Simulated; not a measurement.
# Al2Cl: one candidate of a structure search, part 3 of 3

Where does this trial cell of Al2Cl go when cell and atoms are let free?

DFT PBE, scalar-relativistic, plane waves, PAW. Earlier steps stand in the parts before.

### Step 4. Full relaxation

The end of the coarse run is made exact in the group found at a tolerance of 0.06 Å and reduced to its primitive cell.

Contents of input.yaml:

```yaml
crystal:
  lattice:
    - [6.0806699551, 0.0, 0.0]
    - [0.0, 6.0806699551, 0.0]
    - [0.0, 0.0, 6.0806699551]
  atoms:
    - { symbol: Al, position: [0.25, 0.25, 0.75] }
    - { symbol: Al, position: [0.75, 0.25, 0.25] }
    - { symbol: Al, position: [0.25, 0.75, 0.25] }
    - { symbol: Al, position: [0.75, 0.75, 0.75] }
    - { symbol: Cl, position: [0.0, 0.0, 0.0] }
    - { symbol: Cl, position: [0.5, 0.5, 0.5] }
basis:
  ecutwfc: 420
kpoints:
  mp_grid: { grid: [6, 6, 6] }
hamiltonian:
  xc: pbe
scf:
  occupations: { method: gaussian, width: 0.1 }
output:
  forces: true
  stress: true
  eigenvalues: true
  write_density: true
  write_potential: true
  elf: true
  volumetric_format: npy
relax:
  adjacent_minimum: "off"
  f_tol: 0.01
  max_steps: 80
  cell: { stress_tol: 0.05 }
```

Run with:

```bash
$ dft run input.yaml --threads 1 --pin off --max-ram 2560MiB --backend cpu --events-out ev --progress --plain --runs-dir out
```

Standard output:

```text
Warning: RAYON_NUM_THREADS=1 ignored (pool sized by the plan → 1); use --threads N
Engine: dft, x86_64-unknown-linux-gnu
Pseudopotentials: kind: paw
Pseudopotential: Al, paw, valence charge 3, recommended cutoff 420 eV (normal), Al.paw
Pseudopotential: Cl, paw, valence charge 7, recommended cutoff 420 eV (normal), Cl.paw
Functional definition: PBE
  parameter kappa = 0.804
  parameter beta = 0.06672455060314922
  exchange = pbe_x(kappa = kappa, mu = beta*pi^2/3)
  correlation = pbe_c(beta = beta)
Crystal: 6 atoms, lattice volume = 224.830 Å³
Basis set: ecut = 420 eV, 4385 PW (Γ), exchange–correlation on 90×90×90 points (8 copies of the dense FFT grid, shifted against one another)
Bands: 19, of which v1, the nominal top of the filled ones, is band 13 counted from 1 (12 counted from 0)
Symmetry: 48 space group operations
Space group: Pn-3m (ITA 224), of the structure as read, at distance tolerance 6.1e-5 Å
k-points: 20 of 216
Non-local potential: Al, projectors of the file, l = 0: 2, l = 1: 2, l = 2: 1
Non-local potential: Cl, projectors of the file, l = 0: 2, l = 1: 2, l = 2: 2
PAW form: soft (Blöchl's): semilocal exchange-correlation on the pseudo side does not see the compensation charge
PAW one-centre angular grid: Al, 110 points (default); XC on 64 Gauss nodes
PAW one-centre angular grid: Cl, 110 points (default); XC on 64 Gauss nodes
Initial density: superposition of atomic densities (neutral atoms: chi_scale 0, normalization atom), corrected by the library's trained network
Initial wavefunctions: pseudopotential atomic-orbital guess
Functional: x = pbe(κ = 0.804, μ = 0.2195149727645171), c = pbe(β = 0.06672455060314922)
SCF iter   1: F=—  HF=-4305.231013 eV  |F-HF|=—  |Δ(HF+E_count)|=         —  Δρ=3.13e-3  dr2=3.18e-2  ethr=1.77e-3  ⟨swp⟩=8.2  Hψ=2254  notcnv=0
preconditioner: auto → Kerker (q_TF=auto, 1.904 Å⁻¹)  [metal: Δε(μ)=0.011 eV  Ē_g=5.727 eV  σ=0.100 eV  W_gap=0.06  n_scr=26 (ndim 8)  ℏωp=11.6 eV  f_vac=0.000  D(μ)=6.59/eV (n_scr^D=32)]
SCF iter   2: F=—  HF=-4305.232964 eV  |F-HF|=—  |Δ(HF+E_count)|=   1.95e-3  Δρ=1.99e-3  dr2=1.42e-2  ethr=1.22e-4  ⟨swp⟩=1.6  Hψ=651  notcnv=0
SCF iter   3: F=—  HF=-4305.232188 eV  |F-HF|=—  |Δ(HF+E_count)|=   7.76e-4  Δρ=3.32e-4  dr2=2.67e-4  ethr=5.46e-5  ⟨swp⟩=2.2  Hψ=557  notcnv=0
SCF iter   4: F=—  HF=-4305.232388 eV  |F-HF|=—  |Δ(HF+E_count)|=   2.00e-4  Δρ=1.35e-4  dr2=4.46e-5  ethr=1.03e-6  ⟨swp⟩=2.0  Hψ=630  notcnv=0
SCF iter   5: F=—  HF=-4305.232381 eV  |F-HF|=—  |Δ(HF+E_count)|=   7.27e-6  Δρ=4.63e-5  dr2=5.14e-6  ethr=1.72e-7  ⟨swp⟩=2.9  Hψ=690  notcnv=0
SCF iter   6: F=—  HF=-4305.232391 eV  |F-HF|=—  |Δ(HF+E_count)|=   9.89e-6  Δρ=1.08e-5  dr2=4.52e-7  ethr=1.98e-8  ⟨swp⟩=2.0  Hψ=598  notcnv=0
SCF iter   7: F=-4305.232392 eV  HF=-4305.232392 eV  |F-HF|=7.31e-8  |Δ(HF+E_count)|=   1.02e-6  Δρ=2.85e-6  dr2=2.71e-8  ethr=3.85e-10  ⟨swp⟩=13.9  Hψ=3119  notcnv=0
SCF 1 converged in 7 iterations: F = -4305.232392 eV  dr2 = 2.71e-8
relax step   1: F+E_penalty+E_count = -4305.23239167 eV  Δ(F+E_penalty+E_count) = +0.000e0 eV  max|allowed force component| = 3.084e-18 eV/Å  Δτ_max = 0.0000 Å  P = +0.192 GPa  Ω = 224.830 Å³  (7 SCF iters, dr2 threshold 1.00e-7 eV, accepted)
Crystal: 6 atoms, lattice volume = 226.597 Å³
Initial density: handed on by an earlier stage of this run
Initial wavefunctions: those handed on with the density
iter 1 solved again at ethr=7.88e-7 eV; its pass at ethr=3.10e-3 eV (dr2=2.05e-4 eV) is discarded
SCF iter   1: F=—  HF=-4305.234044 eV  |F-HF|=—  |Δ(HF+E_count)|=         —  Δρ=1.74e-4  dr2=2.27e-4  ethr=7.88e-7  ⟨swp⟩=2.0  Hψ=2470  notcnv=0
preconditioner: auto → Kerker (q_TF=auto, 1.902 Å⁻¹)  [metal: Δε(μ)=0.011 eV  Ē_g=5.663 eV  σ=0.100 eV  W_gap=0.06  n_scr=26 (ndim 8)  ℏωp=11.6 eV  f_vac=0.000  D(μ)=6.75/eV (n_scr^D=56)]
SCF iter   2: F=—  HF=-4305.233999 eV  |F-HF|=—  |Δ(HF+E_count)|=   4.50e-5  Δρ=1.05e-4  dr2=8.71e-5  ethr=7.88e-7  ⟨swp⟩=1.7  Hψ=484  notcnv=0
SCF iter   3: F=—  HF=-4305.233955 eV  |F-HF|=—  |Δ(HF+E_count)|=   4.38e-5  Δρ=3.65e-5  dr2=9.27e-6  ethr=3.35e-7  ⟨swp⟩=2.1  Hψ=592  notcnv=0
SCF iter   4: F=—  HF=-4305.233955 eV  |F-HF|=—  |Δ(HF+E_count)|=   3.12e-7  Δρ=8.29e-6  dr2=2.07e-7  ethr=3.56e-8  ⟨swp⟩=2.5  Hψ=619  notcnv=0
SCF iter   5: F=-4305.233956 eV  HF=-4305.233956 eV  |F-HF|=1.16e-8  |Δ(HF+E_count)|=   2.94e-7  Δρ=1.62e-6  dr2=1.13e-8  ethr=3.54e-10  ⟨swp⟩=9.7  Hψ=2630  notcnv=0
SCF 2 converged in 5 iterations: F = -4305.233956 eV  dr2 = 1.13e-8
relax step   2: F+E_penalty+E_count = -4305.23395569 eV  Δ(F+E_penalty+E_count) = -1.564e-3 eV  max|allowed force component| = 2.621e-17 eV/Å  Δτ_max = 0.0000 Å  P = +0.106 GPa  Ω = 226.597 Å³  energy of the carried Pulay correction = -7.771e-5 eV  (5 SCF iters, dr2 threshold 9.20e-8 eV, accepted)
Crystal: 6 atoms, lattice volume = 228.831 Å³
Basis set: ecut = 420 eV, 4457 PW (Γ), exchange–correlation on 90×90×90 points (8 copies of the dense FFT grid, shifted against one another)
iter 1 solved again at ethr=1.22e-6 eV; its pass at ethr=3.10e-3 eV (dr2=3.17e-4 eV) is discarded
SCF iter   1: F=—  HF=-4305.234734 eV  |F-HF|=—  |Δ(HF+E_count)|=         —  Δρ=2.15e-4  dr2=3.51e-4  ethr=1.22e-6  ⟨swp⟩=2.0  Hψ=2490  notcnv=0
preconditioner: auto → Kerker (q_TF=auto, 1.899 Å⁻¹)  [metal: Δε(μ)=0.010 eV  Ē_g=5.637 eV  σ=0.100 eV  W_gap=0.06  n_scr=26 (ndim 8)  ℏωp=11.5 eV  f_vac=0.000  D(μ)=6.86/eV (n_scr^D=56)]
SCF iter   2: F=—  HF=-4305.234664 eV  |F-HF|=—  |Δ(HF+E_count)|=   7.06e-5  Δρ=1.29e-4  dr2=1.33e-4  ethr=1.22e-6  ⟨swp⟩=1.8  Hψ=492  notcnv=0
SCF iter   3: F=—  HF=-4305.234636 eV  |F-HF|=—  |Δ(HF+E_count)|=   2.79e-5  Δρ=4.55e-5  dr2=1.48e-5  ethr=5.13e-7  ⟨swp⟩=2.1  Hψ=592  notcnv=0
SCF iter   4: F=—  HF=-4305.234608 eV  |F-HF|=—  |Δ(HF+E_count)|=   2.76e-5  Δρ=1.03e-5  dr2=3.21e-7  ethr=5.68e-8  ⟨swp⟩=2.5  Hψ=626  notcnv=0
SCF iter   5: F=-4305.234609 eV  HF=-4305.234609 eV  |F-HF|=1.92e-8  |Δ(HF+E_count)|=   4.55e-7  Δρ=1.98e-6  dr2=1.68e-8  ethr=1.09e-10  ⟨swp⟩=6.8  Hψ=2570  notcnv=0
SCF 3 converged in 5 iterations: F = -4305.234609 eV  dr2 = 1.68e-8
relax step   3: F+E_penalty+E_count = -4305.23460862 eV  Δ(F+E_penalty+E_count) = -6.529e-4 eV  max|allowed force component| = 1.272e-17 eV/Å  Δτ_max = 0.0000 Å  P = +0.002 GPa  Ω = 228.831 Å³  energy of the carried Pulay correction = -1.750e-4 eV  (5 SCF iters, dr2 threshold 2.82e-8 eV, accepted)
Initial wavefunctions: pseudopotential atomic-orbital guess (no wavefunctions were taken with the density)
iter 1 solved again at ethr=3.09e-7 eV; its pass at ethr=3.10e-3 eV (dr2=8.02e-5 eV) is discarded
SCF iter   1: F=—  HF=-4305.234810 eV  |F-HF|=—  |Δ(HF+E_count)|=         —  Δρ=7.82e-6  dr2=2.68e-8  ethr=3.09e-7  ⟨swp⟩=3.4  Hψ=3220  notcnv=0
eigensolver tolerance schedule: the retry pair's looser diagonalisation over-reported the residual by 2992.44 of it (diagonalisation noise at 0.42 of the residual, at the tolerance the schedule requests for it); recorded, not acted on — ethr = c·dr2/N_el stays at c = 1.0e-1
preconditioner: auto → Kerker (q_TF=auto, 1.899 Å⁻¹)  [metal: Δε(μ)=0.010 eV  Ē_g=5.629 eV  σ=0.100 eV  W_gap=0.06  n_scr=26 (ndim 8)  ℏωp=11.5 eV  f_vac=0.000  D(μ)=6.87/eV (n_scr^D=56)]
SCF iter   2: F=—  HF=-4305.234789 eV  |F-HF|=—  |Δ(HF+E_count)|=   2.07e-5  Δρ=4.09e-6  dr2=1.14e-8  ethr=1.03e-10  ⟨swp⟩=3.0  Hψ=751  notcnv=0
SCF iter   3: F=—  HF=-4305.234790 eV  |F-HF|=—  |Δ(HF+E_count)|=   1.07e-6  Δρ=9.93e-7  dr2=2.49e-9  ethr=4.37e-11  ⟨swp⟩=2.0  Hψ=656  notcnv=0
SCF iter   4: F=—  HF=-4305.234790 eV  |F-HF|=—  |Δ(HF+E_count)|=  1.51e-10  Δρ=5.38e-7  dr2=6.85e-10  ethr=9.56e-12  ⟨swp⟩=2.2  Hψ=627  notcnv=0
SCF iter   5: F=—  HF=-4305.234790 eV  |F-HF|=—  |Δ(HF+E_count)|=   7.14e-9  Δρ=1.84e-7  dr2=7.66e-11  ethr=2.63e-12  ⟨swp⟩=2.0  Hψ=646  notcnv=0
SCF iter   6: F=-4305.234790 eV  HF=-4305.234790 eV  |F-HF|=4.55e-12  |Δ(HF+E_count)|=  3.19e-10  Δρ=4.59e-8  dr2=5.64e-12  ethr=1.00e-12  ⟨swp⟩=7.4  Hψ=2052  notcnv=0
SCF 4 converged in 6 iterations: F = -4305.234790 eV  dr2 = 5.64e-12
relax step   4: F+E_penalty+E_count = -4305.23479005 eV  Δ(F+E_penalty+E_count) = -1.814e-4 eV  max|allowed force component| = 8.866e-18 eV/Å  Δτ_max = 0.0000 Å  P = +0.003 GPa  Ω = 228.831 Å³  stress off target by 3.14e-3 GPa  SCF on the basis re-selected at this cell (its energy is not comparable with the rows above)  (6 SCF iters)
basis re-selected at this cell: Δ(F+E_penalty+E_count) = -1.814e-4 eV, ΔP = +0.001 GPa vs the last step (what re-selecting the basis moved, of the pressure what is left beyond the Pulay correction that the steps carried, after the strain that the cell walked since its last selection, with what the two solves' SCF thresholds leave and, on support functions, any second-order correction that the steps lacked; it is no measure of the basis error at this ecutwfc). This SCF's stress stands 3.14e-3 GPa from its target on what of the cell is left free (relax.cell.stress_tol is 5.00e-2 GPa) and its largest allowed force component is 8.87e-18 eV/Å (relax.f_tol is 1.00e-2 eV/Å): within both
SCF converged after 6 iterations
Free energy (F): -4305.234790 eV
Harris-Foulkes:  -4305.234790 eV  (|F-HF|=4.55e-12)
Internal energy: -4305.200453 eV  (E = F + TS)
E sigma→0 (E₀):  -4305.217622 eV
Entropy (-TS):   -0.034337 eV (-5.723 meV/atom)
Fermi energy:    1.809504 eV
--- Per-component energies (eV) ---
  E_band       = -107.971664
  E_kinetic    = 389.833989
  E_local      = -866.857898  (includes V_loc(G=0)·N_el)
  E_nonlocal   = 104.525032
  E_hartree    = 306.260054
  E_xc         = -359.507664
  E_vxc        = -341.123598  (∫ρ·V_xc dr)
  E_paw        = -3186.063027  (= ΣΔE_a)
  E_vpaw       = -6.869500  (= ΣTr[D̂ρ^β])
  E_aug_tail   = 0.000175  (compensation charges beyond the density's cutoff)
  E_ewald      = -693.391114
  E_smearing   = -0.034337  (= −TS)
  E_closure    = -0.000000  (closes the sum)
  Σ components = -4305.234790   (vs F -4305.234790, Δ=0.00e0)
--- Forces (eV/Å), atoms counted from 1 ---
  atom   1  Al    -0.00000000    -0.00000000    -0.00000000
  atom   2  Al    -0.00000000     0.00000000     0.00000000
  atom   3  Al     0.00000000    -0.00000000     0.00000000
  atom   4  Al     0.00000000     0.00000000     0.00000000
  atom   5  Cl    -0.00000000    -0.00000000     0.00000000
  atom   6  Cl     0.00000000     0.00000000    -0.00000000
  max |Σ_I F_I| component: 5.78e-18 eV/Å
--- Stress (GPa, compression-positive) ---
        0.003140       0.000000       0.000000
       -0.000000       0.003140      -0.000000
       -0.000000      -0.000000       0.003140
  P = ⅓ Tr σ = 0.0031 GPa (0.031 kbar)
--- Band table (eV; the first three rows and the last of 20) ---
  k-point 0: bands = ["-14.9007", "-14.8458", "-4.3583", "-4.3583", "-4.3583", "-3.6110", "-3.6110", "-3.6110", "-2.7325", "0.5914", "0.5914", "0.5914", "1.0209", "1.0209", "3.7880", "3.7880", "3.7880", "4.4459", "5.0916"]
  k-point 1: bands = ["-14.8966", "-14.8491", "-4.3670", "-4.3409", "-4.3409", "-3.8192", "-3.6240", "-3.6240", "-2.4042", "0.2733", "0.5397", "0.5397", "1.1209", "1.3421", "3.3246", "3.7195", "3.7195", "4.4324", "4.6968"]
  k-point 2: bands = ["-14.8858", "-14.8584", "-4.3639", "-4.3033", "-4.3033", "-4.1061", "-3.6528", "-3.6528", "-1.7686", "-0.3304", "0.4431", "0.4431", "1.4193", "1.9998", "2.5691", "3.5541", "3.5541", "3.8369", "4.5987"]
  k-point 19: bands = ["-14.8833", "-14.8533", "-4.4774", "-4.4774", "-4.4774", "-3.7773", "-3.7773", "-3.7773", "-0.6976", "-0.0361", "-0.0361", "-0.0361", "1.5799", "1.5799", "1.5799", "3.6639", "4.6566", "4.6566", "5.1135"]
--- Relaxed structure (3 steps of the walk, 3 accepted, 1 SCFs on fresh bases) ---
  F+E_penalty+E_count = -4305.23479005 eV   max|allowed force component| = 8.866e-18 eV/Å   (the final SCF, on the basis selected at the relaxed cell)
  cell:  # Å, volume = 228.8310 Å³
    - [6.116527519631829, -8.345696425678021e-34, 1.2839532962581572e-34]
    - [-1.2197556314452493e-33, 6.116527519631829, 3.209883240645393e-35]
    - [-3.851859888774472e-34, 3.209883240645393e-35, 6.116527519631829]
  atoms:
    - { symbol: Al, position: [0.25, 0.25, 0.7500000000000001] }
    - { symbol: Al, position: [0.7500000000000001, 0.25, 0.25] }
    - { symbol: Al, position: [0.25, 0.7500000000000001, 0.25] }
    - { symbol: Al, position: [0.7500000000000001, 0.7500000000000001, 0.7500000000000001] }
    - { symbol: Cl, position: [2.1500241002084827e-35, -2.999586052848407e-35, -2.233880538899479e-36] }
    - { symbol: Cl, position: [0.5, 0.5, 0.5] }
```

Wall time 26 s (1 thread of Intel Xeon at 2.70GHz, shared host); peak memory 0.47 GiB.

Step by step:

| step | energy from step 1 (eV/cell) | largest force component (eV/Å) | pressure (GPa) | volume (Å³) |
| --- | --- | --- | --- | --- |
| 1 | 0.0000 | 0.0000 | 0.19 | 224.83 |
| 2 | -0.0016 | 0.0000 | 0.11 | 226.60 |
| 3 | -0.0022 | 0.0000 | 0.00 | 228.83 |
| 4 | -0.0024 | 0.0000 | 0.00 | 228.83 |

Step 1 is the start. Step 4 repeats the geometry before it on a plane-wave basis chosen anew for that cell, so its energy need not be comparable with the rows above.

|  | before | after | change |
| --- | --- | --- | --- |
| a (Å) | 6.081 | 6.117 | +0.6 % |
| b (Å) | 6.081 | 6.117 | +0.6 % |
| c (Å) | 6.081 | 6.117 | +0.6 % |
| volume (Å³/atom) | 37.47 | 38.14 | +1.8 % |
| shortest distance (Å) | 2.633 | 2.649 | +0.6 % |
| space group (0.01 Å) | Pn-3m | Pn-3m | same |

The run keeps the 48 symmetry operations of the start, so it could not have lowered the symmetry.

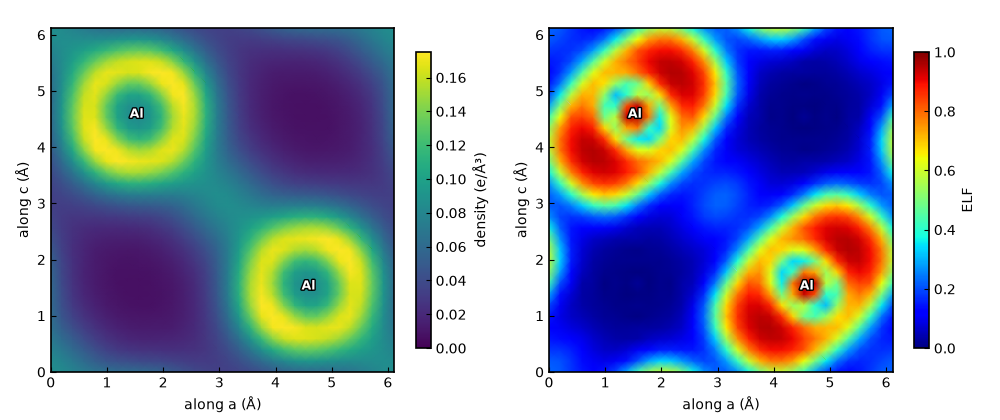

Density (left) and ELF (right) in a lattice plane of the grid's cell (edges 6.12 and 6.12 Å, at 0.250 of the third edge), which holds Al. Only atoms in the plane are labelled. Both are smooth fields of the valence electrons: close to the nuclei they are not physical.

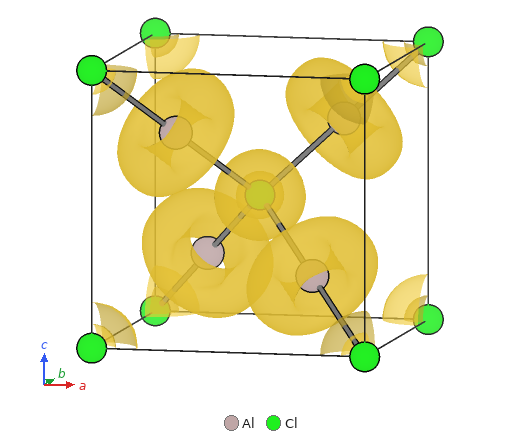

Surface of ELF = 0.81, drawn in one cell.

The highest ELF values outside the cores: 0.96 beside Al, off the lines to its neighbours, 1.1 Å from Al; 0.87 in the shell around Cl, 0.8 Å from Cl; 0.68 in the shell around Al, 0.8 Å from Al.

### Step 5. Changed: mp_grid.grid [9, 9, 9], dr2_threshold 1.0e-09

Edit input.yaml of step 4 so:

```diff
@@ -15,3 +15,3 @@
 kpoints:
-  mp_grid: { grid: [6, 6, 6] }
+  mp_grid: { grid: [9, 9, 9] }
 hamiltonian:
@@ -20,10 +20,7 @@
   occupations: { method: gaussian, width: 0.1 }
+  convergence: { dr2_threshold: 1.0e-09 }
 output:
   forces: true
+  eigenvalues: true
   stress: true
-  eigenvalues: true
-  write_density: true
-  write_potential: true
-  elf: true
-  volumetric_format: npy
 relax:
```

Run with:

```bash
$ dft run input.yaml --threads 1 --pin off --max-ram 2560MiB --backend cpu --events-out ev --progress --plain --runs-dir out
```

Standard output, shortened:

```text
Warning: relax.cell: scf.convergence.dr2_threshold = 1e-9 eV is looser than the 6e-10 eV advised for a relaxation that steers and ends on the stress (1e-10 eV for each atom of the cell: 6). What an SCF threshold leaves in a stress goes as its square root, and in the free energy as the [...]
Warning: RAYON_NUM_THREADS=1 ignored (pool sized by the plan → 1); use --threads N
[...]
[... 3 set-up lines as earlier in the session ...]
[...]
  cell:  # Å, volume = 229.1024 Å³
    - [6.118944596677993, -4.49383653690355e-34, 2.5679065925163143e-34]
    - [-1.925929944387236e-34, 6.118944596677993, -6.419766481290786e-35]
    - [-6.419766481290786e-35, -6.419766481290786e-35, 6.118944596677993]
  atoms:
    - { symbol: Al, position: [0.25, 0.25, 0.7500000000000001] }
    - { symbol: Al, position: [0.7500000000000001, 0.25, 0.25] }
    - { symbol: Al, position: [0.25, 0.7500000000000001, 0.25] }
    - { symbol: Al, position: [0.7500000000000001, 0.7500000000000001, 0.7500000000000001] }
    - { symbol: Cl, position: [8.25126736283655e-35, -1.217980404593808e-35, -1.6059882705041944e-35] }
    - { symbol: Cl, position: [0.5, 0.5, 0.5] }
```

Run time: 47 s. Hardware: 1 thread of Intel Xeon at 2.70GHz, shared host; peak memory 0.51 GiB.

| run | ending | energy change | pressure (GPa) | gap (eV) | force (eV/Å) | cycles | time |
| --- | --- | --- | --- | --- | --- | --- | --- |
| step 4 | converged | 0 | 0.0 | 0.00 | 0.00 | - | 26 s |
| variant | converged | -0.1 meV/atom | 0.0 | 0.00 | 0.00 | - | 47 s |

Changing the k-point mesh and convergence setting moves the energy by -0.1 meV/atom, and the final volume goes from 228.83 to 229.10 Å³. The energy is not variational in the mesh, so the sign tells nothing.

### Step 6. Summary of results

The summary covers parts 1 to 3. Changes of volume or cell count from the first structure of part 1.

| quantity | value |
| --- | --- |
| symmetry at the end (tolerance 0.05 Å) | space group Pn-3m (No. 224) |
| conventional cell | a = 6.117 Å, b = 6.117 Å, c = 6.117 Å, α = 90.00°, β = 90.00°, γ = 90.00° |
| volume | 38.14 Å³/atom |
| energy over the elements (uncorrected; H, N, O, F and Cl as molecules) | +0.61 eV/atom |
| gap on the mesh | none (metal) |

In words: The space group Pn-3m (No. 224) is kept, and the volume per atom grows by 77.1 % from the first guess. With a positive formation energy it can't be a ground state. No finished test with a distortion of lower symmetry is shown, so the end may be a saddle point. Spin polarisation is off in the runs that give these values; a magnetic solution could lie lower.
